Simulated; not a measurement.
Single-point calculation, with input and output: CH2FGaOS

- system: CH2FGaOS
- method: RKS HSE06/aug-cc-pVTZ

Some settings of this run were made unusual or wrong on purpose. The geometry comes from this level: PBE0-D4/def2-TZVP. Figures and captions count atoms from 1; the log counts them from 0 in places.

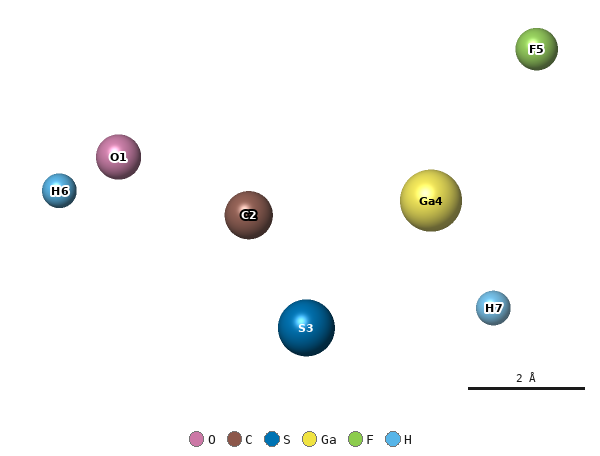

The structure as given in the input (ball-and-stick view, seen at a tilt; atoms are numbered from 1 in the order of the input). Sticks are drawn by distance; a stretched bond gets none, so the picture shows separate pieces.

**Input file**
```yaml
crystal:
  periodic: [false, false, false]
  atoms:
    - {symbol: O, position_ang: [-0.643367, -0.300642, 3.426992]}
    - {symbol: C, position_ang: [0.267255, -0.416303, 1.130960]}
    - {symbol: S, position_ang: [3.085879, -1.417583, 0.319843]}
    - {symbol: Ga, position_ang: [-0.912362, 0.518064, -2.244196]}
    - {symbol: F, position_ang: [-0.434476, 3.733410, -2.921007]}
    - {symbol: H, position_ang: [0.627185, -0.904459, 4.617498]}
    - {symbol: H, position_ang: [-1.990113, -1.212487, -4.330069]}
basis:
  gaussian: {orbitals: aug-cc-pVTZ}
hamiltonian: {xc: {name: HSE06}}
output: {forces: true}
```

Run on 4 threads of Arm Neoverse V1, 23 GiB of memory available, shared host.

Launch command:
```bash
dft run in.yaml --threads 4 --pin off --events-out ev --progress --plain --max-ram 10444MiB
```

**What the program printed**
```
Functional definition: HSE06
  name "HSE06"
  cite "Heyd, Scuseria & Ernzerhof, J. Chem. Phys. 118, 8207 (2003) doi:10.1063/1.1564060"
  cite "Krukau, Vydrov, Izmaylov & Scuseria, J. Chem. Phys. 125, 224106 (2006) doi:10.1063/1.2404663"
  cite "Heyd & Scuseria, J. Chem. Phys. 120, 7274 (2004) doi:10.1063/1.1668634"
  cite "Ernzerhof & Perdew, J. Chem. Phys. 109, 3313 (1998) doi:10.1063/1.476928"
  cite "Perdew, Burke & Ernzerhof, Phys. Rev. Lett. 77, 3865 (1996) doi:10.1103/PhysRevLett.77.3865"
  parent pbe
  parameter a = 0.25
  parameter omega = 0.11/bohr
  # The whole range is PBE's own exchange, as in plane waves. The composition of these papers is wPBEh.
  exchange = pbe_x - a*pbe_x_sr(omega) + a*exact_x_sr(omega)
  correlation = pbe_c
1594 factors; their error is unknown
121 factors; integrals over basis functions are off by at most 2.7e-5 eV
mean field evaluation 1: about -68970.9144 eV, gradient 1.0e2 eV
mean field evaluation 2: about -68254.6463 eV, gradient 3.0e2 eV
mean field evaluation 4: about -68726.3837 eV, gradient 2.1e2 eV
mean field evaluation 8: about -69008.9709 eV, gradient 4.3e0 eV
mean field evaluation 16: about -69009.3220 eV, gradient 1.9e-5 eV
mean field evaluation 32: about -69000.6865 eV, gradient 3.0e1 eV
mean field evaluation 64: about -69008.8015 eV, gradient 1.3e1 eV
mean field evaluation 96: about -69007.8586 eV, gradient 1.4e1 eV
mean field evaluation 128: about -69009.1581 eV, gradient 4.3e0 eV
mean field evaluation 160: about -69009.1732 eV, gradient 4.7e0 eV
mean field -69009.32197211 eV, -2536.0458062766 hartree, gradient 2.2e-6 eV, S^2 0.000000; 10 other end points of the search recorded, 0 dependent functions left out
the calculation of the forces begins
reference -69009.32207129 eV, -2536.0458099215 hartree; 36, 36 occupied and 257, 257 virtual orbitals, 1594 factors
Total energy: -69009.32207129 eV, -2536.0458099215 hartree
Atom 0 at    -0.643367    -0.300642     3.426992 Å, force     4.136319    -1.582230    -0.047422 eV/Å
Atom 1 at     0.267255    -0.416303     1.130960 Å, force     0.673534    -0.473114     2.212833 eV/Å
Atom 2 at     3.085879    -1.417583     0.319843 Å, force    -1.996204     0.704391     0.629160 eV/Å
Atom 3 at    -0.912362     0.518064    -2.244196 Å, force    -0.023428     0.524537    -0.669350 eV/Å
Atom 4 at    -0.434476     3.733410    -2.921007 Å, force    -0.156825    -1.064521     0.240480 eV/Å
Atom 5 at     0.627185    -0.904459     4.617498 Å, force    -2.928024     1.418758    -2.966597 eV/Å
Atom 6 at    -1.990113    -1.212487    -4.330069 Å, force     0.294628     0.472178     0.600896 eV/Å
Dipole moment:    -0.156740    -1.412292     0.169535 e Å
```

**What the run reported**

```csv
quantity,value
outcome,converged
total energy,−69009.3221 eV
SCF solution under orbital rotations,stable
largest force (length of the vector),4.429 eV/Å
dipole moment,6.87 D
wall time,67 s (CPU time 4.3 min)
peak memory,1.2 GiB
```

**What went wrong**

The input was spoiled on purpose: the coordinates are scaled as if typed in the wrong unit. The run converged all the same; its numbers are those of the faulty input and shouldn't be used.
